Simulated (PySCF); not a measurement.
**CH4N (SMILES [CH2]N) at USVWN5/STO-3G**

What is the vertical ionisation energy of CH4N at USVWN5/STO-3G? Input form: a Python script.

The results are computed with PySCF 2.14.0.

4 further runs of the same task are left out: 4 set aside as unsound or not needed.

### Step 1. The structure to begin with

The species is CH4N (6 atoms), meant as a doublet with charge 0. As SMILES, `[CH2]N`. The shape is that of a PBE0-D4/def2-TZVP optimisation. This is one conformer, not always the lowest.

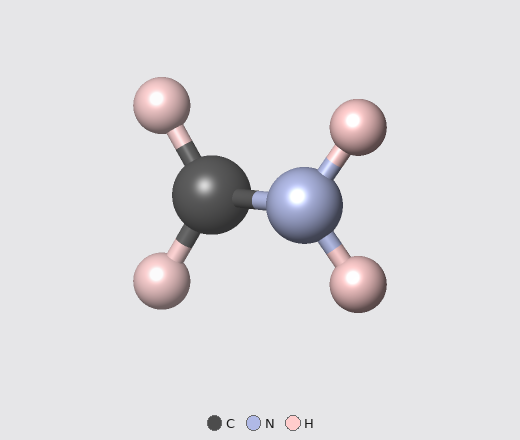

Viewed from a chosen angle; carbon dark grey, nitrogen light blue, hydrogen pink.

### Step 2. The energy at USVWN5/STO-3G

File calc.py:

```python
from pyscf import gto, dft

mol = gto.M(
    atom='''
C   -0.319900  -0.571400  -0.195400
N    0.368400   0.544400   0.254100
H   -1.285500  -0.763000   0.252600
H    0.275200  -1.412900  -0.523600
H    1.200400   0.778600  -0.264400
H   -0.196500   1.360300   0.430400
''',
    spin=1,
    charge=0,
    verbose=3,
    basis='sto-3g',
    max_memory=1860,
)

mf = dft.UKS(mol, xc='svwn')
mf.grids.level = 5
mf.conv_tol = 1e-10
mf.kernel()
if not mf.converged:
    mf = mf.newton().run(mf.mo_coeff, mf.mo_occ)

etot = mf.e_tot
print(f'total energy: {etot:.8f} hartree')
```

Run with:

```console
$ OMP_NUM_THREADS=1 python calc.py
```

Standard output:

```text
converged SCF energy = -93.1095582207419  <S^2> = 0.75123746  2S+1 = 2.0012371
total energy: -93.10955822 hartree
```

Run time: 2.1 s. Hardware: 1 thread of Arm Neoverse V2, shared host; peak memory 0.14 GiB.

### Step 3. The singlet cation

File job.py:

```python
from pyscf import gto, dft

mol = gto.Mole()
mol.atom = '''
C     -0.319900    -0.571400    -0.195400
N      0.368400     0.544400     0.254100
H     -1.285500    -0.763000     0.252600
H      0.275200    -1.412900    -0.523600
H      1.200400     0.778600    -0.264400
H     -0.196500     1.360300     0.430400
'''
mol.max_memory = 1860
mol.verbose = 4
mol.basis = 'sto-3g'
mol.charge = 1
mol.build()

ks = dft.RKS(mol)
ks.xc = 'svwn'
ks.grids.level = 5
ks.conv_tol = 1e-10
ks.kernel()
if not ks.converged:
    ks = ks.newton().run(ks.mo_coeff, ks.mo_occ)

e_final = ks.e_tot
print(f'total energy: {e_final:.8f} hartree')
```

Run with:

```console
$ OMP_NUM_THREADS=1 python job.py
```

Standard output:

```text
PySCF version 2.14.0

[INPUT] num. atoms = 6
[INPUT] num. electrons = 16
[INPUT] charge = 1
[INPUT] spin (= nelec alpha-beta = 2S) = 0
[INPUT] symmetry False subgroup None
[INPUT] Mole.unit = angstrom
[INPUT] Symbol           X                Y                Z      unit          X                Y                Z       unit  Magmom
[INPUT]  1 C     -0.319900000000  -0.571400000000  -0.195400000000 AA   -0.604523387248  -1.079789507576  -0.369252484740 Bohr   0.0
[INPUT]  2 N      0.368400000000   0.544400000000   0.254100000000 AA    0.696175104290   1.028766902213   0.480179408252 Bohr   0.0
[INPUT]  3 H     -1.285500000000  -0.763000000000   0.252600000000 AA   -2.429242933128  -1.441861033043   0.477344819065 Bohr   0.0
[INPUT]  4 H      0.275200000000  -1.412900000000  -0.523600000000 AA    0.520052629480  -2.669994041398  -0.989460598822 Bohr   0.0
[INPUT]  5 H      1.200400000000   0.778600000000  -0.264400000000 AA    2.268427239928   1.471340760586  -0.499643587335 Bohr   0.0
[INPUT]  6 H     -0.196500000000   1.360300000000   0.430400000000 AA   -0.371331183477   2.570594447246   0.813338124013 Bohr   0.0

nuclear repulsion = 37.2941177687737
number of shells = 10
number of NR pGTOs = 42
number of NR cGTOs = 14
basis = sto-3g
ecp = {}

******** <class 'pyscf.dft.rks.RKS'> ********
method = RKS
initial guess = minao
damping factor = 0
level_shift factor = 0
DIIS = <class 'pyscf.scf.diis.CDIIS'>
diis_start_cycle = 1
diis_space = 8
diis_damp = 0
SCF conv_tol = 1e-10
SCF conv_tol_grad = None
SCF max_cycles = 50
direct_scf = True
direct_scf_tol = 1e-13
XC library pyscf.dft.libxc version 7.0.0
    S. Lehtola, C. Steigemann, M. J.T. Oliveira, and M. A.L. Marques.,  SoftwareX 7, 1–5 (2018)
XC functionals = svwn
    P. A. M. Dirac.,  Math. Proc. Cambridge Philos. Soc. 26, 376 (1930)
    F. Bloch.,  Z. Phys. 57, 545 (1929)
    S. H. Vosko, L. Wilk, and M. Nusair.,  Can. J. Phys. 58, 1200 (1980)
radial grids:
    Treutler-Ahlrichs [JCP 102, 346 (1995); DOI:10.1063/1.469408] (M4) radial grids

becke partition: Becke, JCP 88, 2547 (1988); DOI:10.1063/1.454033
pruning grids: <function nwchem_prune>
grids dens level: 5
symmetrized grids: False
atomic radii adjust function: <function treutler_atomic_radii_adjust>
small_rho_cutoff = 0
Set gradient conv threshold to 1e-05
Initial guess from minao.
tot grids = 179256
init E= -93.2201896198191
  HOMO = -0.307334169620252  LUMO = -0.0775591782680483  gap/eV = 6.25250
cycle= 1 E= -92.9135336944908  delta_E= 0.307  |g|= 0.226  |ddm|= 2.81
  HOMO = -0.591050458196156  LUMO = -0.386200389557592  gap/eV = 5.57425
cycle= 2 E= -92.7453362038921  delta_E= 0.168  |g|= 0.777  |ddm|=  1.1
  HOMO = -0.600109890440886  LUMO = -0.382940914151707  gap/eV = 5.90947
cycle= 3 E= -92.9293349901834  delta_E= -0.184  |g|= 0.0591  |ddm|= 0.882
  HOMO = -0.585909777690909  LUMO = -0.371836454968449  gap/eV = 5.82523
cycle= 4 E= -92.9305201313784  delta_E= -0.00119  |g|= 0.00711  |ddm|= 0.088
  HOMO = -0.587565521488806  LUMO = -0.373768276876133  gap/eV = 5.81772
cycle= 5 E= -92.9305329888923  delta_E= -1.29e-05  |g|= 0.00295  |ddm|= 0.00921
  HOMO = -0.587764060092674  LUMO = -0.373819651940029  gap/eV = 5.82172
cycle= 6 E= -92.9305359297142  delta_E= -2.94e-06  |g|= 4.85e-05  |ddm|= 0.00362
  HOMO = -0.587760797974127  LUMO = -0.373813365555496  gap/eV = 5.82181
cycle= 7 E= -92.9305359305311  delta_E= -8.17e-10  |g|= 2.65e-05  |ddm|= 0.000102
  HOMO = -0.587761957293448  LUMO = -0.373812684012833  gap/eV = 5.82186
cycle= 8 E= -92.9305359307765  delta_E= -2.45e-10  |g|= 7.14e-07  |ddm|= 3.37e-05
  HOMO = -0.587761820170193  LUMO = -0.373812505818479  gap/eV = 5.82186
cycle= 9 E= -92.9305359307766  delta_E= -1.14e-13  |g|= 1.63e-07  |ddm|= 1.49e-06
  HOMO = -0.587761778069429  LUMO = -0.373812503640149  gap/eV = 5.82186
Extra cycle  E= -92.9305359307766  delta_E=    0  |g|= 5.76e-07  |ddm|= 8.85e-07
converged SCF energy = -92.9305359307766
total energy: -92.93053593 hartree
```

Run time: 1.6 s. Hardware: 1 thread of Arm Neoverse V2, shared host; peak memory 0.13 GiB.

### Step 4. What came out

Level: USVWN5/STO-3G.

```
                                          quantity         value
                        doublet CH4N: total energy  -93.10956 Eh
                       doublet CH4N: dipole moment        1.40 D
  doublet CH4N: HOMO energy (highest over α and β)       0.52 eV
   doublet CH4N: LUMO energy (lowest over α and β)       2.25 eV
                                doublet CH4N: ⟨S²⟩         0.751
                      singlet cation: total energy  -92.93054 Eh
                       singlet cation: HOMO energy     -15.99 eV
                       singlet cation: LUMO energy     -10.17 eV
                     singlet cation: HOMO–LUMO gap       5.82 eV
vertical ionisation energy (to the singlet cation)      4.871 eV
```

In words: Removing an electron at fixed nuclei costs 4.87 eV (112 kcal/mol). Only the singlet of the ionised species was computed; a triplet could lie lower. In a minimal basis such a difference can be off by several eV, whatever the method.
